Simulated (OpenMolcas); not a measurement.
# Multiconfigurational calculation, with input and output: Ir⁵⁺

Ir⁵⁺. Computed at this level: state-averaged SS-CASPT2, IPEA shift 0.25, imaginary shift 0.1 hartree, closed shells 4f 5s 5p correlated, active space 4 electrons in the shell 5d, basis ANO-RCC-VTZP, DKH2 scalar Hamiltonian, spin-orbit coupling by RASSI with atomic mean-field integrals (OpenMolcas).

Input:
```
&GATEWAY
Coord
1

Ir 0.0 0.0 0.0
Basis=ANO-RCC-VTZP
Group=XYZ
NoMove
AngMom=0.0 0.0 0.0
AMFI
&SEWARD
&RASSCF
FileOrb=start.orb
Symmetry=1
Spin=5
nActEl=4 0 0
Inactive=15 19
Ras2=5 0
CIRoot=5 5 1
SDav=5
CIMx=300
Iter=120 100
PrWF=0.3
OrbListing=Nothing
MaxOrb=0
Atom
>>> COPY $Project.JobIph JOB001
&RASSCF
FileOrb=start.orb
Symmetry=1
Spin=3
nActEl=4 0 0
Inactive=15 19
Ras2=5 0
CIRoot=45 45 1
SDav=45
CIMx=300
Iter=120 100
PrWF=0.3
OrbListing=Nothing
MaxOrb=0
Atom
>>> COPY $Project.JobIph JOB002
&RASSCF
FileOrb=start.orb
Symmetry=1
Spin=1
nActEl=4 0 0
Inactive=15 19
Ras2=5 0
CIRoot=50 50 1
SDav=50
CIMx=300
Iter=120 100
PrWF=0.3
OrbListing=Nothing
MaxOrb=0
Atom
>>> COPY $Project.JobIph JOB003
&RASSI
NrOfJobIphs=3 5 45 50
1 2 3 4 5
1 2 3 4 5 6 7 8 9 10 11 12 13 14 15 16 17 18 19 20 21 22 23 24 25 26 27
28 29 30 31 32 33 34 35 36 37 38 39 40 41 42 43 44 45
1 2 3 4 5 6 7 8 9 10 11 12 13 14 15 16 17 18 19 20 21 22 23 24 25 26 27
28 29 30 31 32 33 34 35 36 37 38 39 40 41 42 43 44 45 46 47 48 49 50
IphNames
JOB001
JOB002
JOB003
EJob
SpinOrbit
DIPRint=1.0
SOCoupling=1000.0
Subsets=2
MEES
Property=10
'ANGMOM' 1 'ANGMOM' 2 'ANGMOM' 3 'MLTPL  1' 1 'MLTPL  1' 2 'MLTPL  1' 3
'AMFI' 1 'AMFI' 2 'AMFI' 3 'MLTPL  2' 6
SOProperty=3
'ANGMOM' 1 'ANGMOM' 2 'ANGMOM' 3
>>> COPY JOB001 $Project.JobIph
&CASPT2
Multistate=5 1 2 3 4 5
Frozen=14 9
IPEA=0.25
Imaginary=0.1
MaxIter=60
WThr=0.0 0.3 0.05
PrWF=0.5
NoMix
>>> COPY JOB002 $Project.JobIph
&CASPT2
Multistate=45 1 2 3 4 5 6 7 8 9 10 11 12 13 14 15 16 17 18 19 20 21 22
23 24 25 26 27 28 29 30 31 32 33 34 35 36 37 38 39 40 41 42 43 44 45
Frozen=14 9
IPEA=0.25
Imaginary=0.1
MaxIter=60
WThr=0.0 0.3 0.05
PrWF=0.5
NoMix
>>> COPY JOB003 $Project.JobIph
&CASPT2
Multistate=50 1 2 3 4 5 6 7 8 9 10 11 12 13 14 15 16 17 18 19 20 21 22
23 24 25 26 27 28 29 30 31 32 33 34 35 36 37 38 39 40 41 42 43 44 45 46
47 48 49 50
Frozen=14 9
IPEA=0.25
Imaginary=0.1
MaxIter=60
WThr=0.0 0.3 0.05
PrWF=0.5
NoMix
```

The file start.orb holds starting orbitals from an earlier step. A driver script formed the levels outside the program, from RASSI's spin-orbit matrix and the CASPT2 energies (for multi-state variants, the effective Hamiltonian), averaged over the components of each term or state. The log and the time are those of the CASPT2 step.

Hardware: 1 CPU thread, shared host.

The program's output (extracts):
```
--- CASPT2 ---
Orbital specifications:
      -----------------------

      Symmetry species                           1   2
                                                ag  au
      Frozen orbitals                           14   9
      Inactive orbitals                          1  10
      Active orbitals                            5   0
      Secondary orbitals                        22  23
      Deleted orbitals                           0   0
      Number of basis functions                 42  42
Type of calculation                        MS-CASPT2
      Fock operator                              state-specific
      IPEA shift                                 0.25
      Real shift                                 0.00
      Imaginary shift                            0.10
      The input orbitals will be transformed to quasi-canonical
Reference energy:      -17805.1707047355
      E2 (Non-variational):      -0.4618630427
      Shift correction:          -0.0000861426
      E2 (Variational):          -0.4619491853
      Total energy:          -17805.6326539209
      Residual norm:              0.0000000445
      Reference weight:           0.94520
      Contributions to the CASPT2 correlation energy
      Active & Virtual Only:         -0.0317327817
      One Inactive Excited:          -0.1680751919
      Two Inactive Excited:          -0.2620550691
Reference energy:      -17805.1707047355
      E2 (Non-variational):      -0.4618602033
      Shift correction:          -0.0000861384
      E2 (Variational):          -0.4619463417
      Total energy:          -17805.6326510772
      Residual norm:              0.0000000435
      Reference weight:           0.94520
      Contributions to the CASPT2 correlation energy
      Active & Virtual Only:         -0.0317327772
      One Inactive Excited:          -0.1680722697
      Two Inactive Excited:          -0.2620551564
::    CASPT2 Root  1     Total energy: -17805.63265392
::    CASPT2 Root  2     Total energy: -17805.63265108
::    CASPT2 Root  3     Total energy: -17805.63265360
::    CASPT2 Root  4     Total energy: -17805.63264303
::    CASPT2 Root  5     Total energy: -17805.63263039
::    MS-CASPT2 Root  1     Total energy: -17805.63265783
::    MS-CASPT2 Root  2     Total energy: -17805.63265441
::    MS-CASPT2 Root  3     Total energy: -17805.63265106
::    MS-CASPT2 Root  4     Total energy: -17805.63264089
::    MS-CASPT2 Root  5     Total energy: -17805.63262784
--- CASPT2 ---
Orbital specifications:
      -----------------------

      Symmetry species                           1   2
                                                ag  au
      Frozen orbitals                           14   9
      Inactive orbitals                          1  10
      Active orbitals                            5   0
      Secondary orbitals                        22  23
      Deleted orbitals                           0   0
      Number of basis functions                 42  42
Type of calculation                        MS-CASPT2
      Fock operator                              state-specific
      IPEA shift                                 0.25
      Real shift                                 0.00
      Imaginary shift                            0.10
      The input orbitals will be transformed to quasi-canonical
Reference energy:      -17805.0823279036
      E2 (Non-variational):      -0.4700579674
      Shift correction:          -0.0000952989
      E2 (Variational):          -0.4701532663
      Total energy:          -17805.5524811699
      Residual norm:              0.0000007084
      Reference weight:           0.94286
      Contributions to the CASPT2 correlation energy
      Active & Virtual Only:         -0.0367498432
      One Inactive Excited:          -0.1732037354
      Two Inactive Excited:          -0.2601043888
Reference energy:      -17805.0823279036
      E2 (Non-variational):      -0.4701697996
      Shift correction:          -0.0000968041
      E2 (Variational):          -0.4702666038
      Total energy:          -17805.5525945074
      Residual norm:              0.0000007460
      Reference weight:           0.94276
      Contributions to the CASPT2 correlation energy
      Active & Virtual Only:         -0.0367928764
      One Inactive Excited:          -0.1732585613
      Two Inactive Excited:          -0.2601183619
::    CASPT2 Root  1     Total energy: -17805.55248117
::    CASPT2 Root  2     Total energy: -17805.55259451
::    CASPT2 Root  3     Total energy: -17805.55252146
::    CASPT2 Root  4     Total energy: -17805.55252529
::    CASPT2 Root  5     Total energy: -17805.55248310
::    CASPT2 Root  6     Total energy: -17805.55247726
::    CASPT2 Root  7     Total energy: -17805.55251269
::    CASPT2 Root  8     Total energy: -17805.55251710
::    CASPT2 Root  9     Total energy: -17805.55243976
::    CASPT2 Root 10     Total energy: -17805.55247769
::    CASPT2 Root 11     Total energy: -17805.55254819
::    CASPT2 Root 12     Total energy: -17805.54948465
::    CASPT2 Root 13     Total energy: -17805.54948310
::    CASPT2 Root 14     Total energy: -17805.54944717
::    CASPT2 Root 15     Total energy: -17805.54455264
::    CASPT2 Root 16     Total energy: -17805.54472204
::    CASPT2 Root 17     Total energy: -17805.54486999
::    CASPT2 Root 18     Total energy: -17805.54466012
::    CASPT2 Root 19     Total energy: -17805.54496468
::    CASPT2 Root 20     Total energy: -17805.54457710
::    CASPT2 Root 21     Total energy: -17805.54482668
::    CASPT2 Root 22     Total energy: -17805.53585862
::    CASPT2 Root 23     Total energy: -17805.53590035
::    CASPT2 Root 24     Total energy: -17805.53584375
::    CASPT2 Root 25     Total energy: -17805.53617212
::    CASPT2 Root 26     Total energy: -17805.53588398
::    CASPT2 Root 27     Total energy: -17805.53605583
::    CASPT2 Root 28     Total energy: -17805.53592110
::    CASPT2 Root 29     Total energy: -17805.53579518
::    CASPT2 Root 30     Total energy: -17805.53597761
--- CASPT2 ---
Orbital specifications:
      -----------------------

      Symmetry species                           1   2
                                                ag  au
      Frozen orbitals                           14   9
      Inactive orbitals                          1  10
      Active orbitals                            5   0
      Secondary orbitals                        22  23
      Deleted orbitals                           0   0
      Number of basis functions                 42  42
Type of calculation                        MS-CASPT2
      Fock operator                              state-specific
      IPEA shift                                 0.25
      Real shift                                 0.00
      Imaginary shift                            0.10
      The input orbitals will be transformed to quasi-canonical
Reference energy:      -17805.0382447451
      E2 (Non-variational):      -0.4737158836
      Shift correction:          -0.0000968738
      E2 (Variational):          -0.4738127574
      Total energy:          -17805.5120575024
      Residual norm:              0.0000005661
      Reference weight:           0.94201
      Contributions to the CASPT2 correlation energy
      Active & Virtual Only:         -0.0387205689
      One Inactive Excited:          -0.1762265333
      Two Inactive Excited:          -0.2587687813
Reference energy:      -17805.0382447450
      E2 (Non-variational):      -0.4740897362
      Shift correction:          -0.0000972761
      E2 (Variational):          -0.4741870123
      Total energy:          -17805.5124317573
      Residual norm:              0.0000005605
      Reference weight:           0.94189
      Contributions to the CASPT2 correlation energy
      Active & Virtual Only:         -0.0388155070
      One Inactive Excited:          -0.1763958265
      Two Inactive Excited:          -0.2588784027
::    CASPT2 Root  1     Total energy: -17805.51205750
::    CASPT2 Root  2     Total energy: -17805.51243176
::    CASPT2 Root  3     Total energy: -17805.51222705
::    CASPT2 Root  4     Total energy: -17805.51191266
::    CASPT2 Root  5     Total energy: -17805.51234448
::    CASPT2 Root  6     Total energy: -17805.51240919
::    CASPT2 Root  7     Total energy: -17805.51210521
::    CASPT2 Root  8     Total energy: -17805.51206457
::    CASPT2 Root  9     Total energy: -17805.51201373
::    CASPT2 Root 10     Total energy: -17805.51197085
::    CASPT2 Root 11     Total energy: -17805.51213557
::    CASPT2 Root 12     Total energy: -17805.51202769
::    CASPT2 Root 13     Total energy: -17805.51216122
::    CASPT2 Root 14     Total energy: -17805.50682974
::    CASPT2 Root 15     Total energy: -17805.50719552
::    CASPT2 Root 16     Total energy: -17805.50596000
::    CASPT2 Root 17     Total energy: -17805.50625251
::    CASPT2 Root 18     Total energy: -17805.50631661
::    CASPT2 Root 19     Total energy: -17805.50732639
::    CASPT2 Root 20     Total energy: -17805.50594123
::    CASPT2 Root 21     Total energy: -17805.50689681
::    CASPT2 Root 22     Total energy: -17805.50614395
::    CASPT2 Root 23     Total energy: -17805.48987639
::    CASPT2 Root 24     Total energy: -17805.48723161
::    CASPT2 Root 25     Total energy: -17805.48749716
::    CASPT2 Root 26     Total energy: -17805.48737725
::    CASPT2 Root 27     Total energy: -17805.48749479
::    CASPT2 Root 28     Total energy: -17805.48752877
::    CASPT2 Root 29     Total energy: -17805.46575220
::    CASPT2 Root 30     Total energy: -17805.46508054
```

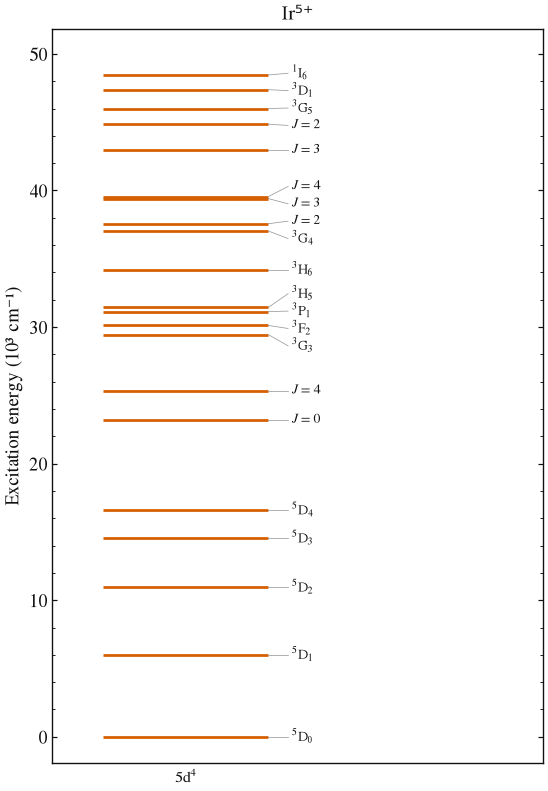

Fig. 1: Level diagram of Ir VI (Ir⁵⁺). The lowest level is 5d⁴ ⁵D₀. The first excited level, 5d⁴ ⁵D₁, lies at 6,010 cm⁻¹. The ground term spreads over 16,600 cm⁻¹ in the order J = 0, 1, 2, 3, 4, a normal multiplet. All levels drawn have even parity, so no electric dipole line joins them. The leading LS term holds 62 % of a level on average. Spin-orbit coupling puts the ground level 18,000 cm⁻¹ below the lowest spin-free term.

| Configuration | Level | E (cm⁻¹) | LS purity (%) |
| --- | --- | --- | --- |
| 5d⁴ | ⁵D₀ | 0 | 60 |
| 5d⁴ | ⁵D₁ | 6,006 | 82 |
| 5d⁴ | ⁵D₂ | 10,940 | 90 |
| 5d⁴ | ⁵D₃ | 14,530 | 84 |
| 5d⁴ | ⁵D₄ | 16,590 | 60 |
| 5d⁴ | J = 0 (even, mixed) | 23,190 | 46 |
| 5d⁴ | J = 4 (even, mixed) | 25,340 | 54 |
| 5d⁴ | ³G₃ | 29,440 | 62 |
| 5d⁴ | ³F₂ | 30,120 | 62 |
| 5d⁴ | ³P₁ | 31,130 | 73 |
| 5d⁴ | ³H₅ | 31,440 | 75 |
| 5d⁴ | ³H₆ | 34,200 | 72 |
| 5d⁴ | ³G₄ | 37,030 | 61 |
| 5d⁴ | J = 2 (even, mixed) | 37,570 | 43 |
| 5d⁴ | J = 3 (even, mixed) | 39,400 | 42 |
| 5d⁴ | J = 4 (even, mixed) | 39,560 | 41 |
| 5d⁴ | J = 3 (even, mixed) | 42,950 | 36 |
| 5d⁴ | J = 2 (even, mixed) | 44,850 | 32 |

Summary:

| quantity | value |
| --- | --- |
| outcome | converged; degenerate states are split by up to 348 cm⁻¹ |
| lowest level | 5d⁴ ⁵D₀ |
| first excited level | 5d⁴ ⁵D₁, 6,006 cm⁻¹ |
| energy of the lowest spin-free term | −17805.63265 hartree |
| energy of the lowest spin-orbit level | −17805.71467 hartree |
| CASPT2 correlation energy | −0.4619 hartree |
| largest spread among components of a term | 348.1 cm⁻¹ |
| lowest reference weight | 0.932 |
| wall time | 27 s |

Notes:

The components of ¹G, which symmetry makes degenerate, are split by 348 cm⁻¹ in CASPT2, and those of 9 more by over 50 cm⁻¹. This is an artefact; the levels of such states rest on averages and are uncertain by about as much. The run is of multi-state type; this report uses its single-state energies. Caveats: only configurations of the active space are included.
